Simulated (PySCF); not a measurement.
# Towards the basis-set limit for CuF

Aim: bond length, wavenumber and bond energy of CuF near the limit of CCSD(T), built from two basis sets and any small corrections listed.

Program: PySCF 2.14.0. Level of theory: CCSD(T) on RHF, scalar-relativistic core potentials. These are calculated values, not measurements.

**Measured values to compare with.**

From Huber and Herzberg, Constants of Diatomic Molecules, 1979, for the gas: bond length Re 1.74493 Å; harmonic wavenumber ωe 622.65 cm⁻¹.

The runs below are set against these values where they give the same quantity.

## 1. Set-up

```
molecule             : CuF
state                : singlet, unpaired electrons none
smaller basis        : Cu cc-pVTZ-PP with ECP10, F cc-pVTZ
larger basis         : Cu cc-pVQZ-PP with ECP10, F cc-pVQZ
frozen core orbitals : 5
extrapolation        : correlation as n⁻³ (n = 3, 4), Hartree–Fock as (n+1)·exp(−9√n)
corrections          : core–valence correlation
distances (Å)        : 1.5320, 1.6017, 1.6713, 1.7410, 1.8106, 1.8977, 1.9847
masses (u)           : 62.9296, 18.9984
dissociation limit   : Cu + F
```

Run with:

```
> OMP_NUM_THREADS=4 python comp.py task.json out
```

## 2. Coupled cluster at each distance

The logs of the single runs were not kept.

Parts of the energy along the bond, in eV from Cu + F:

```
 R (Å)  HF/CBS  CCSD corr.      (T)  core–valence   total
1.5320  -1.217      -2.113  -0.2177        0.0387  -3.508
1.6017  -1.781      -2.002  -0.1995        0.0347  -3.948
1.6713  -2.106      -1.906  -0.1825        0.0311  -4.163
1.7410  -2.262      -1.824  -0.1680        0.0278  -4.226
1.8106  -2.298      -1.755  -0.1563        0.0250  -4.185
1.8977  -2.229      -1.685  -0.1452        0.0221  -4.038
1.9847  -2.079      -1.629  -0.1375        0.0200  -3.826
```

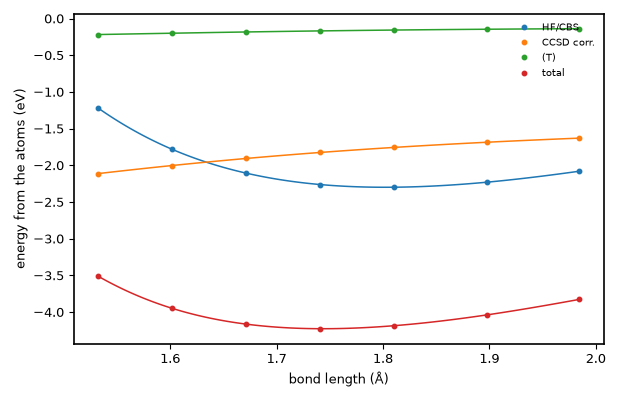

Mean field, correlation, triples and their sum against distance.

The whole job (state search and all levels along the bond) took 33 min on 4 threads of Arm Neoverse V1 (shared host), peak memory 8.6 GiB.

## 3. Results

| level | Re (Å) | ωe (cm⁻¹) | ωexe (cm⁻¹) | αe (cm⁻¹) | De (eV) |
| --- | --- | --- | --- | --- | --- |
| CCSD(T)/cc-pVTZ(-PP) | 1.7390 | 630.4 | 3.38 | 0.00314 | 4.046 |
| CCSD(T)/cc-pVQZ(-PP) | 1.7411 | 625.4 | 3.45 | 0.00318 | 4.190 |
| HF/CBS | 1.8020 | 575.7 | 3.11 | 0.00285 | 2.299 |
| MP2/CBS | 1.7186 | 639.2 | 3.31 | 0.00327 | 4.659 |
| CCSD/CBS | 1.7504 | 619.3 | 3.37 | 0.00307 | 4.087 |
| CCSD(T)/CBS | 1.7415 | 626.1 | 3.48 | 0.00317 | 4.254 |
| CCSD(T)/CBS+CV | 1.7436 | 623.7 | 3.42 | 0.00315 | 4.226 |

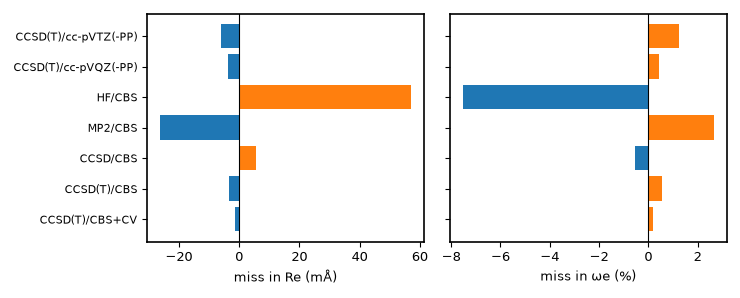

How far each level lies from the measured constants.

The last step gives Re = 1.7436 Å, ωe = 623.7 cm⁻¹ and De = 4.226 eV; the smaller basis alone is off from it by -4.6 mÅ and -0.18 eV. Near the minimum the mean field binds by 2.26 eV and correlation adds 1.99 eV of binding. Measured (Huber and Herzberg, Constants of Diatomic Molecules, 1979): Re = 1.74493 Å, ωe = 622.65 cm⁻¹, so the last step misses by -1.3 mÅ and +1.1 cm⁻¹. T1 is 0.041. Spin–orbit coupling and excitations beyond (T) are left out.
